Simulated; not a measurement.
**SrHfN2: stiffness from strained cells**

Aim: the elastic tensor from the stress of slightly strained cells, and the moduli that follow. Runs: cell and atoms relaxed (PAW); reference run (PAW); cell relaxed at 10 GPa (PAW); at 10 GPa (PAW); strain amplitude 0.04 (PAW).

Computed with an electronic-structure code (DFT PBEsol, frozen-core PAW, scalar-relativistic unless said, unless a step's input says otherwise).

1 further run of the same task is left out (it didn't finish). Runs told in other sessions of the task aren't counted.

### 1 Starting point

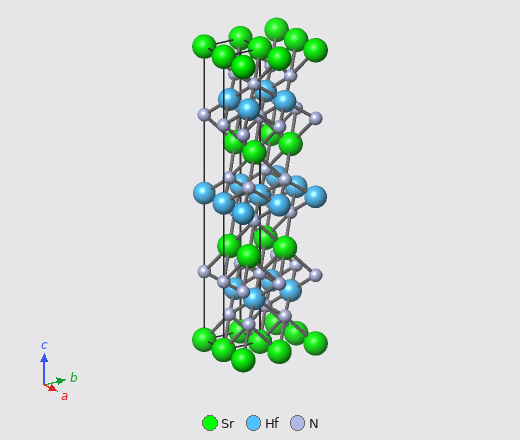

Start, viewed slightly off an axis; strontium green, hafnium blue, nitrogen light blue. 2×2×1 cells are drawn. Atoms on the faces are drawn again on the opposite ones. The cell drawn here is the conventional one.

Structure file:

```cif
data_structure
_symmetry_space_group_name_H-M 'R-3m:H'
_symmetry_Int_Tables_number 166
_cell_length_a 3.3567
_cell_length_b 3.3567
_cell_length_c 17.7661
_cell_angle_alpha 90.000
_cell_angle_beta 90.000
_cell_angle_gamma 120.000
_cell_volume 173.36
loop_
_atom_site_label
_atom_site_type_symbol
_atom_site_symmetry_multiplicity
_atom_site_Wyckoff_symbol
_atom_site_fract_x
_atom_site_fract_y
_atom_site_fract_z
_atom_site_occupancy
Sr1 Sr 3 a 0.00000 0.00000 0.00000 1
Hf1 Hf 3 b 0.66667 0.33333 0.83333 1
N1 N 6 c 0.33333 0.66667 0.89930 1
```

Cartesian axes are those of the input's lattice vectors. The structure goes back to a database entry.

### 2 Cell and atoms relaxed, PAW

Contents of input.yaml:

```yaml
crystal:
  lattice:
    - [1.67836310559, 0.96900339081, 5.9220280018]
    - [-1.67836310559, 0.96900339081, 5.9220280018]
    - [0.0, -1.93800678162, 5.9220280018]
  atoms:
    - { symbol: Sr, position: [0.0, 0.0, 0.0] }
    - { symbol: Hf, position: [0.5, 0.5, 0.5] }
    - { symbol: "N", position: [0.232632, 0.232632, 0.232632] }
    - { symbol: "N", position: [0.767368, 0.767368, 0.767368] }
kpoints:
  mp_grid: { grid: [12, 12, 12] }
scf:
  occupations: { method: fermi_dirac, width: 0.08 }
hamiltonian:
  xc: pbesol
  pseudopotentials: { kind: paw }
relax:
  f_tol: 0.002
  max_steps: 80
  cell: {}
output:
  forces: true
  stress: true
```

Launch:

```console
$ dft run input.yaml --threads 2 --pin off --max-ram 5120MiB --backend cpu --events-out ev --progress --plain --runs-dir out
```

Output, shortened:

```text
[...]
Pseudopotentials: kind: paw
Pseudopotential: Sr, paw, valence charge 10, recommended cutoff 420 eV (normal), Sr.paw
Pseudopotential: Hf, paw, valence charge 26, recommended cutoff 420 eV (normal), Hf.paw
Pseudopotential: N, paw, valence charge 5, recommended cutoff 420 eV (normal), N.paw
Functional definition: PBEsol
[...]
Crystal: 4 atoms, lattice volume = 57.787 Å³
Basis set: ecut = 420 eV, 1135 PW (Γ), FFT grids on a1−a3, a2−a3, a3, exchange–correlation on 48×48×90 points (8 copies of the dense FFT grid, shifted against one another)
Bands: 28, of which v1, the nominal top of the filled ones, is band 23 counted from 1 (22 counted from 0)
Symmetry: 12 space group operations
[...]
relax step   2: F+E_penalty+E_count = -19853.08893121 eV  Δ(F+E_penalty+E_count) = +4.023e-2 eV  max|allowed force component| = 6.051e-1 eV/Å  Δτ_max = 0.0508 Å  P = +7.454 GPa  Ω = 53.560 Å³  energy of the carried Pulay correction = +1.005e-2 eV  (7 SCF iters, dr2 threshold 4.00e-7 eV, [...]
relax step   3: F+E_penalty+E_count = -19853.16213179 eV  Δ(F+E_penalty+E_count) = -3.297e-2 eV  max|allowed force component| = 5.848e-3 eV/Å  Δτ_max = 0.0083 Å  P = -0.418 GPa  Ω = 56.100 Å³  energy of the carried Pulay correction = +3.915e-3 eV  (10 SCF iters, accepted)
[...]
SCF iter   3: F=—  HF=-19853.162832 eV  |F-HF|=—  |Δ(HF+E_count)|=   4.16e-7  Δρ=8.72e-5  dr2=5.85e-6  ethr=2.85e-8  ⟨swp⟩=1.0  Hψ=5308  notcnv=0
```

### 3 The output, continued: cell and atoms relaxed by PAW

The log, continued:

```text
SCF iter   4: F=—  HF=-19853.162832 eV  |F-HF|=—  |Δ(HF+E_count)|=   5.80e-8  Δρ=3.02e-5  dr2=5.09e-7  ethr=1.27e-8  ⟨swp⟩=2.0  Hψ=9609  notcnv=0
SCF iter   5: F=-19853.162832 eV  HF=-19853.162832 eV  |F-HF|=6.79e-8  |Δ(HF+E_count)|=   5.81e-7  Δρ=1.54e-5  dr2=1.38e-7  ethr=8.70e-10  ⟨swp⟩=4.7  Hψ=19277  notcnv=0
SCF 4 converged in 5 iterations: F = -19853.162832 eV  dr2 = 1.38e-7
relax step   4: F+E_penalty+E_count = -19853.16283156 eV  Δ(F+E_penalty+E_count) = -6.998e-4 eV  max|allowed force component| = 4.303e-2 eV/Å  Δτ_max = 0.0018 Å  P = +0.114 GPa  Ω = 55.954 Å³  energy of the carried Pulay correction = +4.263e-3 eV  (5 SCF iters, dr2 threshold 4.00e-7 eV, accepted)
Crystal: 4 atoms, lattice volume = 55.969 Å³
iter 1 solved again at ethr=4.78e-8 eV; its pass at ethr=3.10e-3 eV (dr2=2.20e-5 eV) is discarded
SCF iter   1: F=—  HF=-19853.162905 eV  |F-HF|=—  |Δ(HF+E_count)|=         —  Δρ=1.54e-4  dr2=2.11e-5  ethr=4.78e-8  ⟨swp⟩=2.0  Hψ=28367  notcnv=0
preconditioner: auto → Kerker (q_TF=auto, 2.641 Å⁻¹)  [metal: Δε(μ)=0.168 eV  Ē_g=16.403 eV  σ=0.080 eV  W_gap=0.47  n_scr=22 (ndim 8)  ℏωp=32.2 eV  f_vac=0.000  D(μ)=0.05/eV (n_scr^D=0)]
SCF iter   2: F=—  HF=-19853.162906 eV  |F-HF|=—  |Δ(HF+E_count)|=   1.43e-6  Δρ=6.75e-5  dr2=6.77e-6  ethr=4.58e-8  ⟨swp⟩=2.0  Hψ=6368  notcnv=0
SCF iter   3: F=—  HF=-19853.162906 eV  |F-HF|=—  |Δ(HF+E_count)|=   7.21e-7  Δρ=3.36e-5  dr2=2.34e-6  ethr=1.47e-8  ⟨swp⟩=1.5  Hψ=5406  notcnv=0
SCF iter   4: F=-19853.162905 eV  HF=-19853.162905 eV  |F-HF|=6.17e-8  |Δ(HF+E_count)|=   5.46e-7  Δρ=9.54e-6  dr2=1.03e-7  ethr=2.60e-10  ⟨swp⟩=4.0  Hψ=23921  notcnv=0
SCF 5 converged in 4 iterations: F = -19853.162905 eV  dr2 = 1.03e-7
relax step   5: F+E_penalty+E_count = -19853.16290506 eV  Δ(F+E_penalty+E_count) = -7.350e-5 eV  max|allowed force component| = 1.117e-3 eV/Å  Δτ_max = 0.0023 Å  P = -0.002 GPa  Ω = 55.969 Å³  energy of the carried Pulay correction = +4.227e-3 eV  (4 SCF iters, dr2 threshold 1.19e-7 eV, accepted)
Initial wavefunctions: pseudopotential atomic-orbital guess (no wavefunctions were taken with the density)
iter 1 solved again at ethr=2.03e-6 eV; its pass at ethr=3.10e-3 eV (dr2=9.32e-4 eV) is discarded
SCF iter   1: F=—  HF=-19853.159201 eV  |F-HF|=—  |Δ(HF+E_count)|=         —  Δρ=1.44e-4  dr2=2.07e-6  ethr=2.03e-6  ⟨swp⟩=3.0  Hψ=38900  notcnv=0
eigensolver tolerance schedule: the retry pair's looser diagonalisation over-reported the residual by 449.38 of it (diagonalisation noise at 0.42 of the residual, at the tolerance the schedule requests for it); recorded, not acted on — ethr = c·dr2/N_el stays at c = 1.0e-1
preconditioner: auto → Kerker (q_TF=auto, 2.641 Å⁻¹)  [metal: Δε(μ)=0.169 eV  Ē_g=16.404 eV  σ=0.080 eV  W_gap=0.48  n_scr=22 (ndim 8)  ℏωp=32.2 eV  f_vac=0.000  D(μ)=0.05/eV (n_scr^D=0)]
SCF iter   2: F=—  HF=-19853.159206 eV  |F-HF|=—  |Δ(HF+E_count)|=   5.52e-6  Δρ=7.52e-5  dr2=8.40e-7  ethr=4.50e-9  ⟨swp⟩=2.5  Hψ=9883  notcnv=0
SCF iter   3: F=—  HF=-19853.159207 eV  |F-HF|=—  |Δ(HF+E_count)|=   5.21e-7  Δρ=3.87e-5  dr2=1.69e-7  ethr=1.83e-9  ⟨swp⟩=2.0  Hψ=7352  notcnv=0
SCF iter   4: F=—  HF=-19853.159207 eV  |F-HF|=—  |Δ(HF+E_count)|=   2.14e-7  Δρ=2.84e-6  dr2=1.34e-8  ethr=3.67e-10  ⟨swp⟩=2.0  Hψ=8120  notcnv=0
SCF iter   5: F=—  HF=-19853.159207 eV  |F-HF|=—  |Δ(HF+E_count)|=   1.49e-9  Δρ=1.68e-6  dr2=5.88e-9  ethr=2.92e-11  ⟨swp⟩=2.1  Hψ=8799  notcnv=0
SCF iter   6: F=—  HF=-19853.159207 eV  |F-HF|=—  |Δ(HF+E_count)|=  4.80e-10  Δρ=5.41e-7  dr2=2.03e-10  ethr=1.28e-11  ⟨swp⟩=2.0  Hψ=9630  notcnv=0
SCF iter   7: F=—  HF=-19853.159207 eV  |F-HF|=—  |Δ(HF+E_count)|=  1.42e-10  Δρ=2.64e-7  dr2=7.88e-11  ethr=1.00e-12  ⟨swp⟩=5.0  Hψ=21920  notcnv=0
SCF iter   8: F=-19853.159207 eV  HF=-19853.159207 eV  |F-HF|=3.64e-12  |Δ(HF+E_count)|=  3.64e-12  Δρ=1.00e-7  dr2=4.13e-12  ethr=1.00e-12  ⟨swp⟩=5.0  Hψ=19887  notcnv=0
SCF 6 converged in 8 iterations: F = -19853.159207 eV  dr2 = 4.13e-12
relax step   6: F+E_penalty+E_count = -19853.15920677 eV  Δ(F+E_penalty+E_count) = +3.698e-3 eV  max|allowed force component| = 5.522e-4 eV/Å  Δτ_max = 0.0000 Å  P = -0.091 GPa  Ω = 55.969 Å³  stress off target by 9.32e-2 GPa  SCF on the basis re-selected at this cell (its energy is not comparable with the rows above)  (8 SCF iters)
basis re-selected at this cell: Δ(F+E_penalty+E_count) = +3.698e-3 eV, ΔP = -0.089 GPa vs the last step (what re-selecting the basis moved, of the pressure what is left beyond the Pulay correction that the steps carried, after the strain that the cell walked since its last selection, with what the two solves' SCF thresholds leave and, on support functions, any second-order correction that the steps lacked; it is no measure of the basis error at this ecutwfc). This SCF's stress stands 9.32e-2 GPa from its target on what of the cell is left free (relax.cell.stress_tol is 5.00e-2 GPa) and its largest allowed force component is 5.52e-4 eV/Å (relax.f_tol is 2.00e-3 eV/Å): not within both, so this SCF does not close the relaxation
Crystal: 4 atoms, lattice volume = 55.940 Å³
iter 1 solved again at ethr=5.33e-9 eV; its pass at ethr=3.10e-3 eV (dr2=2.45e-6 eV) is discarded
SCF iter   1: F=—  HF=-19853.159284 eV  |F-HF|=—  |Δ(HF+E_count)|=         —  Δρ=5.87e-5  dr2=2.11e-6  ethr=5.33e-9  ⟨swp⟩=2.0  Hψ=28702  notcnv=0
SCF iter   2: F=—  HF=-19853.159287 eV  |F-HF|=—  |Δ(HF+E_count)|=   3.32e-6  Δρ=1.48e-5  dr2=1.59e-7  ethr=4.58e-9  ⟨swp⟩=2.0  Hψ=8119  notcnv=0
SCF iter   3: F=—  HF=-19853.159287 eV  |F-HF|=—  |Δ(HF+E_count)|=   7.86e-9  Δρ=9.36e-6  dr2=7.82e-8  ethr=4.72e-11  ⟨swp⟩=4.6  Hψ=19151  notcnv=0
SCF iter   4: F=—  HF=-19853.159287 eV  |F-HF|=—  |Δ(HF+E_count)|=   1.42e-9  Δρ=3.64e-6  dr2=7.44e-9  ethr=4.72e-11  ⟨swp⟩=3.1  Hψ=23020  notcnv=0
SCF iter   5: F=-19853.159287 eV  HF=-19853.159287 eV  |F-HF|=3.27e-10  |Δ(HF+E_count)|=   1.17e-8  Δρ=1.31e-6  dr2=1.44e-9  ethr=1.62e-11  ⟨swp⟩=4.3  Hψ=17855  notcnv=0
SCF 7 converged in 5 iterations: F = -19853.159287 eV  dr2 = 1.44e-9
relax step   7: F+E_penalty+E_count = -19853.15928713 eV  Δ(F+E_penalty+E_count) = -8.036e-5 eV  max|allowed force component| = 8.664e-5 eV/Å  Δτ_max = 0.0001 Å  P = -0.001 GPa  Ω = 55.940 Å³  energy of the carried Pulay correction = +7.186e-5 eV  (5 SCF iters, dr2 threshold 2.17e-8 eV, accepted)
iter 1 solved again at ethr=2.14e-6 eV; its pass at ethr=3.10e-3 eV (dr2=9.83e-4 eV) is discarded
SCF iter   1: F=—  HF=-19853.159203 eV  |F-HF|=—  |Δ(HF+E_count)|=         —  Δρ=6.24e-6  dr2=1.44e-8  ethr=2.14e-6  ⟨swp⟩=3.0  Hψ=38787  notcnv=0
eigensolver tolerance schedule: the retry pair's looser diagonalisation over-reported the residual by 68279.87 of it (diagonalisation noise at an unbounded share of the residual, at the tolerance the schedule requests for it); recorded, not acted on — ethr = c·dr2/N_el stays at c = 1.0e-1
SCF iter   2: F=—  HF=-19853.159208 eV  |F-HF|=—  |Δ(HF+E_count)|=   5.13e-6  Δρ=3.53e-6  dr2=4.68e-9  ethr=3.13e-11  ⟨swp⟩=4.0  Hψ=17146  notcnv=0
SCF iter   3: F=—  HF=-19853.159208 eV  |F-HF|=—  |Δ(HF+E_count)|=  3.78e-10  Δρ=2.01e-6  dr2=1.20e-9  ethr=1.02e-11  ⟨swp⟩=2.5  Hψ=7305  notcnv=0
SCF iter   4: F=—  HF=-19853.159208 eV  |F-HF|=—  |Δ(HF+E_count)|=  2.47e-10  Δρ=6.11e-7  dr2=2.23e-10  ethr=2.61e-12  ⟨swp⟩=2.0  Hψ=9638  notcnv=0
SCF iter   5: F=—  HF=-19853.159208 eV  |F-HF|=—  |Δ(HF+E_count)|=  1.13e-10  Δρ=3.23e-7  dr2=8.29e-11  ethr=1.00e-12  ⟨swp⟩=2.0  Hψ=8328  notcnv=0
SCF iter   6: F=—  HF=-19853.159208 eV  |F-HF|=—  |Δ(HF+E_count)|=  1.09e-11  Δρ=2.94e-7  dr2=4.60e-11  ethr=1.00e-12  ⟨swp⟩=4.1  Hψ=18460  notcnv=0
SCF iter   7: F=-19853.159208 eV  HF=-19853.159208 eV  |F-HF|=0.00e0  |Δ(HF+E_count)|=  7.28e-12  Δρ=4.22e-8  dr2=3.03e-12  ethr=1.00e-12  ⟨swp⟩=4.5  Hψ=18504  notcnv=0
SCF 8 converged in 7 iterations: F = -19853.159208 eV  dr2 = 3.03e-12
relax step   8: F+E_penalty+E_count = -19853.15920772 eV  Δ(F+E_penalty+E_count) = +7.941e-5 eV  max|allowed force component| = 9.342e-5 eV/Å  Δτ_max = 0.0000 Å  P = -0.002 GPa  Ω = 55.940 Å³  stress off target by 2.83e-3 GPa  SCF on the basis re-selected at this cell (its energy is not comparable with the rows above)  (7 SCF iters)
basis re-selected at this cell: Δ(F+E_penalty+E_count) = +7.941e-5 eV, ΔP = -0.001 GPa vs the last step (what re-selecting the basis moved, of the pressure what is left beyond the Pulay correction that the steps carried, after the strain that the cell walked since its last selection, with what the two solves' SCF thresholds leave and, on support functions, any second-order correction that the steps lacked; it is no measure of the basis error at this ecutwfc). This SCF's stress stands 2.83e-3 GPa from its target on what of the cell is left free (relax.cell.stress_tol is 5.00e-2 GPa) and its largest allowed force component is 9.34e-5 eV/Å (relax.f_tol is 2.00e-3 eV/Å): within both
SCF converged after 7 iterations
Free energy (F): -19853.159208 eV
Harris-Foulkes:  -19853.159208 eV  (|F-HF|=0.00e0)
Internal energy: -19853.157750 eV  (E = F + TS)
E sigma→0 (E₀):  -19853.158479 eV
Entropy (-TS):   -0.001458 eV (-0.364 meV/atom)
Fermi energy:    14.842851 eV
--- Per-component energies (eV) ---
  E_band       = -15.237544
  E_kinetic    = 930.415370
  E_local      = -7476.624711  (includes V_loc(G=0)·N_el)
  E_nonlocal   = -943.043268
  E_hartree    = 3357.677831
  E_xc         = -590.985393
  E_vxc        = -583.001263  (∫ρ·V_xc dr)
  E_paw        = -9695.591318  (= ΣΔE_a)
  E_vpaw       = 1341.660443  (= ΣTr[D̂ρ^β])
  E_aug_tail   = 0.000179  (compensation charges beyond the density's cutoff)
  E_ewald      = -5436.448076
  E_core_change = 1.441637  (= ΣΔE_core)
  E_smearing   = -0.001458  (= −TS)
  E_closure    = 0.000000  (closes the sum)
  Σ components = -19853.159208   (vs F -19853.159208, Δ=0.00e0)
--- Forces (eV/Å), atoms counted from 1 ---
  atom   1  Sr     0.00000000     0.00000000     0.00000000
  atom   2  Hf    -0.00000000     0.00000000     0.00000000
  atom   3  N      0.00000000     0.00000000     0.00009342
  atom   4  N     -0.00000000    -0.00000000    -0.00009342
  max |Σ_I F_I| component: 1.36e-20 eV/Å
--- Stress (GPa, compression-positive) ---
       -0.002827       0.000000       0.000000
        0.000000      -0.002827      -0.000000
        0.000000      -0.000000      -0.001422
  P = ⅓ Tr σ = -0.0024 GPa (-0.024 kbar)
--- Relaxed structure (6 steps of the walk, 5 accepted, 2 SCFs on fresh bases) ---
  F+E_penalty+E_count = -19853.15920772 eV   max|allowed force component| = 9.342e-5 eV/Å   (the final SCF, on the basis selected at the relaxed cell)
  cell:  # Å, volume = 55.9399 Å³
    - [1.659853163155946, 0.9583166705633371, 5.8612737221838795]
    - [-1.659853163155946, 0.9583166705633371, 5.8612737221838795]
    - [-9.330741434114457e-18, -1.9166333411266743, 5.8612737221838795]
  atoms:
    - { symbol: Sr, position: [-2.975864690768248e-35, 1.3272788110155817e-35, -2.687608734213696e-35] }
    - { symbol: Hf, position: [0.49999999999999994, 0.49999999999999994, 0.49999999999999994] }
    - { symbol: N, position: [0.23313365436552985, 0.23313365436552985, 0.23313365436552985] }
    - { symbol: N, position: [0.76686634563447, 0.76686634563447, 0.76686634563447] }
```

Wall time 57 s (2 threads of Arm Neoverse V1, shared host); peak memory 0.54 GiB.

Step by step:

```csv
step,energy from step 1 (eV/cell),largest force component (eV/Å),pressure (GPa),volume (Å³)
1,0.0000,0.0017,-5.06,57.79
2x,0.0402,0.6051,7.45,53.56
3,-0.0330,0.0058,-0.42,56.10
4,-0.0337,0.0430,0.11,55.95
5,-0.0337,0.0011,0.00,55.97
6,-0.0300,0.0006,-0.09,55.97
7,-0.0301,0.0001,0.00,55.94
8,-0.0300,0.0001,0.00,55.94
```

Step 1 is the start. Steps 6, 8 repeat the geometry before on a plane-wave basis chosen anew for that cell, so the energy can jump there without any move; the table keeps such jumps. 1 step was tried and not accepted (2; marked x where the table lists them).

| input's cell | before | after | change |
| --- | --- | --- | --- |
| a (Å) | 6.231 | 6.167 | -1.0 % |
| b (Å) | 6.231 | 6.167 | -1.0 % |
| c (Å) | 6.231 | 6.167 | -1.0 % |
| α (°) | 31.25 | 31.23 | -0.02° |
| β (°) | 31.25 | 31.23 | -0.02° |
| γ (°) | 31.25 | 31.23 | -0.02° |
| volume (Å³/atom) | 14.45 | 13.98 | -3.2 % |

The largest move, 0.01 Å, apart from the change of the cell, is shared by several atoms, N4 among them.

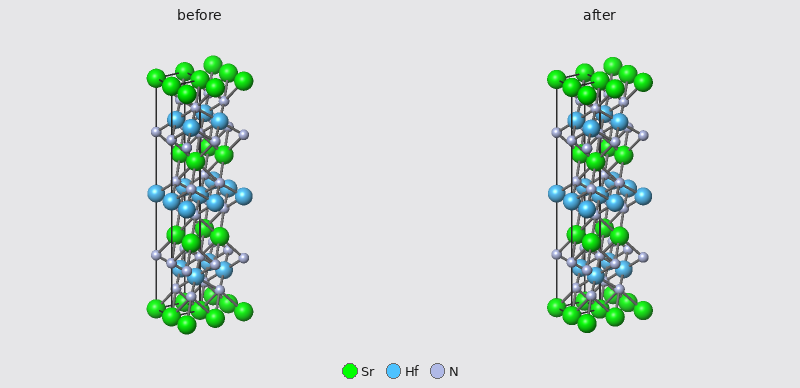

Before and after, at one scale.

(Part 1 of 4 ends here.)
